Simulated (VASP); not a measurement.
# Structure of NdN

NdN in the trigonal space group R3̄m; a = 3.549 Å and c = 8.810 Å. This is the relaxed structure, by PBEsol+U with D3(BJ) dispersion in VASP.

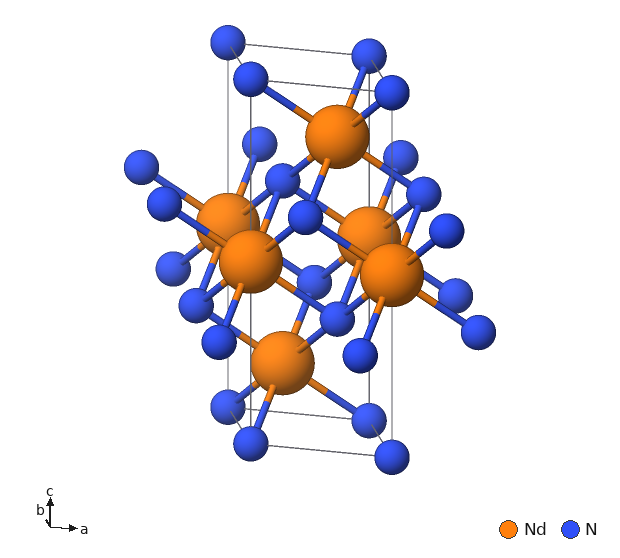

Thin lines mark the conventional cell. Atoms beyond the cell are drawn where they complete the neighbours of those inside.

Each Nd has six N neighbours, 2.52 Å away, at the corners of a regular octahedron. The NdN₆ octahedra share edges and corners with one another. Each N is bound to six Nd. The bonds link all atoms into one three-dimensional net.

The conventional cell holds 3 formula units in 96.1 Å³, which makes a density of 8.20 g/cm³. The relaxed cell's volume is 5.2 % smaller than the measured one.

The run (VASP, cell relaxation, PBEsol+U+D3(BJ), spin-polarised, NdN, 4 atoms, k-mesh 9×9×9, cutoff 520 eV) took 15 min on 4 MPI ranks of AMD EPYC 9R45 (Zen 5), shared host.
